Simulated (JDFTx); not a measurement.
Run report: ZnSe, band-structure run

- system: ZnSe (2 atoms in the cell)
- method: Kohn-Sham DFT of a periodic cell, LDA, PseudoDojo-SR-LDA-0.4.1-standard, no spin polarisation (JDFTx 1.7.0 (patched build))

The structure derives from an entry of the Crystallography Open Database.

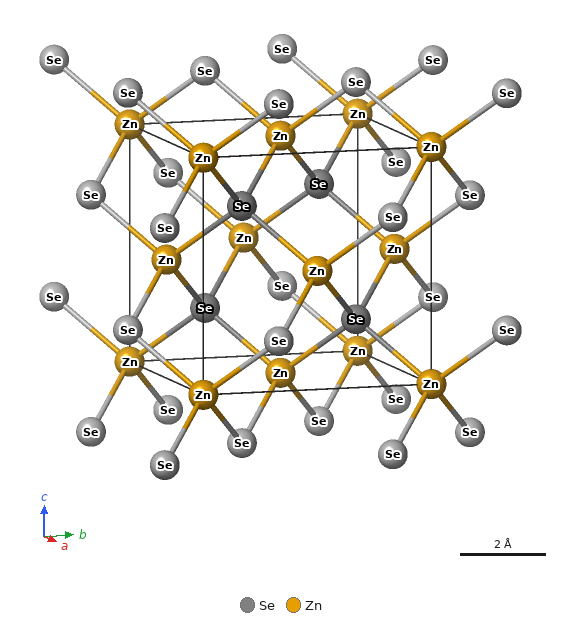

The structure as given in the input (ball-and-stick view of the cell 4 times as large as that of the calculation, set on its symmetry axes, seen slightly off an axis; neighbours outside the cell are drawn fainter). An atom can appear more than once, as a periodic image. Near neighbours in the periodic cell (some may lie outside the picture): Se has 4 Zn at 2.45 Å; Zn has 4 Se at 2.45 Å.

Input file:
```
lattice \
    0.0000000000     5.3551058920     5.3551058920 \
    5.3551058920     0.0000000000     5.3551058920 \
    5.3551058920     5.3551058920     0.0000000000
coords-type Lattice
ion Se     0.7500000000     0.7500000000     0.7500000000 1
ion Zn     0.0000000000     0.0000000000     0.0000000000 1

ion-species pseudo/Se.upf
ion-species pseudo/Zn.upf
elec-cutoff 43 344
elec-ex-corr lda-PW
elec-smearing Fermi 0.0018374661
elec-n-bands 25
electronic-minimize nIterations 30 energyDiffThreshold 1e-06
davidson-band-ratio 1.3
forces-output-coords Cartesian
include path.kpoints
symmetries none
fix-electron-density run.$VAR

dump-name bands.$VAR
dump End Ecomponents EigStats BandEigs Kpoints Forces
```

File path.kpoints:
```
kpoint +0.0000000000 +0.0000000000 +0.0000000000 0.020000000000
kpoint +0.0714285714 +0.0000000000 +0.0714285714 0.020000000000
kpoint +0.1428571429 +0.0000000000 +0.1428571429 0.020000000000
kpoint +0.2142857143 +0.0000000000 +0.2142857143 0.020000000000
kpoint +0.2857142857 +0.0000000000 +0.2857142857 0.020000000000
kpoint +0.3571428571 +0.0000000000 +0.3571428571 0.020000000000
kpoint +0.4285714286 +0.0000000000 +0.4285714286 0.020000000000
kpoint +0.5000000000 +0.0000000000 +0.5000000000 0.020000000000
kpoint +0.5000000000 +0.0833333333 +0.5833333333 0.020000000000
kpoint +0.5000000000 +0.1666666667 +0.6666666667 0.020000000000
kpoint +0.5000000000 +0.2500000000 +0.7500000000 0.020000000000
kpoint +0.4375000000 +0.3125000000 +0.7500000000 0.020000000000
kpoint +0.3750000000 +0.3750000000 +0.7500000000 0.020000000000
kpoint +0.3281250000 +0.3281250000 +0.6562500000 0.020000000000
kpoint +0.2812500000 +0.2812500000 +0.5625000000 0.020000000000
kpoint +0.2343750000 +0.2343750000 +0.4687500000 0.020000000000
kpoint +0.1875000000 +0.1875000000 +0.3750000000 0.020000000000
kpoint +0.1406250000 +0.1406250000 +0.2812500000 0.020000000000
kpoint +0.0937500000 +0.0937500000 +0.1875000000 0.020000000000
kpoint +0.0468750000 +0.0468750000 +0.0937500000 0.020000000000
kpoint +0.0000000000 +0.0000000000 +0.0000000000 0.020000000000
kpoint +0.0833333333 +0.0833333333 +0.0833333333 0.020000000000
kpoint +0.1666666667 +0.1666666667 +0.1666666667 0.020000000000
kpoint +0.2500000000 +0.2500000000 +0.2500000000 0.020000000000
kpoint +0.3333333333 +0.3333333333 +0.3333333333 0.020000000000
kpoint +0.4166666667 +0.4166666667 +0.4166666667 0.020000000000
kpoint +0.5000000000 +0.5000000000 +0.5000000000 0.020000000000
kpoint +0.5250000000 +0.4500000000 +0.5250000000 0.020000000000
kpoint +0.5500000000 +0.4000000000 +0.5500000000 0.020000000000
kpoint +0.5750000000 +0.3500000000 +0.5750000000 0.020000000000
kpoint +0.6000000000 +0.3000000000 +0.6000000000 0.020000000000
kpoint +0.6250000000 +0.2500000000 +0.6250000000 0.020000000000
kpoint +0.5625000000 +0.2500000000 +0.6875000000 0.020000000000
kpoint +0.5000000000 +0.2500000000 +0.7500000000 0.020000000000
kpoint +0.5000000000 +0.2916666667 +0.7083333333 0.020000000000
kpoint +0.5000000000 +0.3333333333 +0.6666666667 0.020000000000
kpoint +0.5000000000 +0.3750000000 +0.6250000000 0.020000000000
kpoint +0.5000000000 +0.4166666667 +0.5833333333 0.020000000000
kpoint +0.5000000000 +0.4583333333 +0.5416666667 0.020000000000
kpoint +0.5000000000 +0.5000000000 +0.5000000000 0.020000000000
kpoint +0.4791666667 +0.4791666667 +0.5416666667 0.020000000000
kpoint +0.4583333333 +0.4583333333 +0.5833333333 0.020000000000
kpoint +0.4375000000 +0.4375000000 +0.6250000000 0.020000000000
kpoint +0.4166666667 +0.4166666667 +0.6666666667 0.020000000000
kpoint +0.3958333333 +0.3958333333 +0.7083333333 0.020000000000
kpoint +0.3750000000 +0.3750000000 +0.7500000000 0.020000000000
kpoint +0.6250000000 +0.2500000000 +0.6250000000 0.020000000000
kpoint +0.5833333333 +0.1666666667 +0.5833333333 0.020000000000
kpoint +0.5416666667 +0.0833333333 +0.5416666667 0.020000000000
kpoint +0.5000000000 +0.0000000000 +0.5000000000 0.020000000000
```

Hardware: 1 thread of Intel Xeon (Granite Rapids), 128 GiB of memory available, shared host.

Command:
```bash
jdftx -c 1 -i bands.in -o bands.out
```

Output:
```
*************** JDFTx 1.7.0 (patched build) ***************

Input parsed successfully to the following command list (including defaults):
[... the input with its defaults ...]

---------- Initializing the Grid ----------
R =
[            0      5.35511      5.35511  ]
[      5.35511            0      5.35511  ]
[      5.35511      5.35511            0  ]
unit cell volume = 307.138
G =
[  -0.586654   0.586654   0.586654  ]
[   0.586654  -0.586654   0.586654  ]
[   0.586654   0.586654  -0.586654  ]
Minimum fftbox size, Smin = [  64  64  64  ]
Chosen fftbox size, S = [  64  64  64  ]

---------- Initializing tighter grid for wavefunction operations ----------
R =
[            0      5.35511      5.35511  ]
[      5.35511            0      5.35511  ]
[      5.35511      5.35511            0  ]
unit cell volume = 307.138
G =
[  -0.586654   0.586654   0.586654  ]
[   0.586654  -0.586654   0.586654  ]
[   0.586654   0.586654  -0.586654  ]
Minimum fftbox size, Smin = [  48  48  48  ]
Chosen fftbox size, S = [  48  48  48  ]

---------- Exchange Correlation functional ----------
Initalized Slater LDA exchange.
Initalized Perdew-Wang LDA correlation.

---------- Setting up pseudopotentials ----------
Width of ionic core gaussian charges (only for fluid interactions / plotting) set to 0

Reading pseudopotential file 'pseudo/Se.upf':
  'Se' pseudopotential, 'SLA  PW   NOGX NOGC' functional
  Generated using ONCVPSP code by D. R. Hamann
  16 valence electrons, 3 orbitals, 6 projectors, 1001 radial grid points, with lMax = 2
    3D    l: 2   occupation: 10.0   eigenvalue: -1.961952
    4S    l: 0   occupation:  2.0   eigenvalue: -0.642496
    4P    l: 1   occupation:  4.0   eigenvalue: -0.244581
  Core radius for overlap checks: 1.82 bohrs.

Reading pseudopotential file 'pseudo/Zn.upf':
  'Zn' pseudopotential, 'SLA  PW   NOGX NOGC' functional
  Generated using ONCVPSP code by D. R. Hamann
  20 valence electrons, 4 orbitals, 6 projectors, 1001 radial grid points, with lMax = 2
    3S    l: 0   occupation:  2.0   eigenvalue: -4.726958
    3P    l: 1   occupation:  6.0   eigenvalue: -3.059874
    3D    l: 2   occupation: 10.0   eigenvalue: -0.383098
    4S    l: 0   occupation:  2.0   eigenvalue: -0.228564
  Core radius for overlap checks: 1.79 bohrs.

Initialized 2 species with 2 total atoms.

Folded 50 k-points by 1x1x1 to 50 k-points.

---------- Setting up k-points, bands, fillings ----------
No reducable k-points.
Computing the number of bands and number of electrons
Calculating initial fillings.
nElectrons:  36.000000   nBands: 25   nStates: 50

----- Setting up reduced wavefunction bases (one per k-point) -----
average nbasis = 4137.320 , ideal nbasis = 4136.479

---------- Setting up ewald sum ----------
Optimum gaussian width for ewald sums = 2.432196 bohr.
Real space sum over 1331 unit cells with max indices [  5  5  5  ]
Reciprocal space sum over 2197 terms with max indices [  6  6  6  ]

---------- Allocating electronic variables ----------
Reading n from file 'run.n' ... done
Initializing wave functions:  linear combination of atomic orbitals
Note: number of bands (25) exceeds available atomic orbitals (19)

----------- Band structure minimization -------------
Minimization will be done independently for each quantum number.

---- Minimization of quantum number:     0  [ +0.0000000 +0.0000000 +0.0000000 ]  0.040000000 ----
BandDavidson: Iter:   0  Eband: -0.533318838178011
BandDavidson: Iter:   1  Eband: -0.565708239227795  dEband: -3.238940e-02
BandDavidson: Iter:   2  Eband: -0.572259833916970  dEband: -6.551595e-03
BandDavidson: Iter:   3  Eband: -0.573521374460284  dEband: -1.261541e-03
[... 674 lines of inner loops ...]
BandDavidson: Iter:   9  Eband: -0.560600187979643  dEband: -1.850418e-06
BandDavidson: Iter:  10  Eband: -0.560600848913363  dEband: -6.609337e-07
BandDavidson: Converged (dEband<1.000000e-06)
	FillingsUpdate:  mu: +0.316531507  nElectrons: 36.000000

Dumping 'bands.eigStats' ...
	eMin: -4.277877 at state 20 ( [ +0.000000 +0.000000 +0.000000 ] spin 0 )
	HOMO: +0.296406 at state 0 ( [ +0.000000 +0.000000 +0.000000 ] spin 0 )
	mu  : +0.316532
	LUMO: +0.334263 at state 0 ( [ +0.000000 +0.000000 +0.000000 ] spin 0 )
	eMax: +0.860849 at state 13 ( [ +0.328125 +0.328125 -0.343750 ] spin 0 )
	HOMO-LUMO gap: +0.037857
	Optical gap  : +0.037857 at state 0 ( [ +0.000000 +0.000000 +0.000000 ] spin 0 )
Done!
```

Summary:

```csv
quantity,value
outcome,converged
space group (tolerance 0.01 Å),F-43m (216)
electrons treated,36
gap on the band path,1.03 eV
wall time,28 s
peak memory,0.15 GiB
```
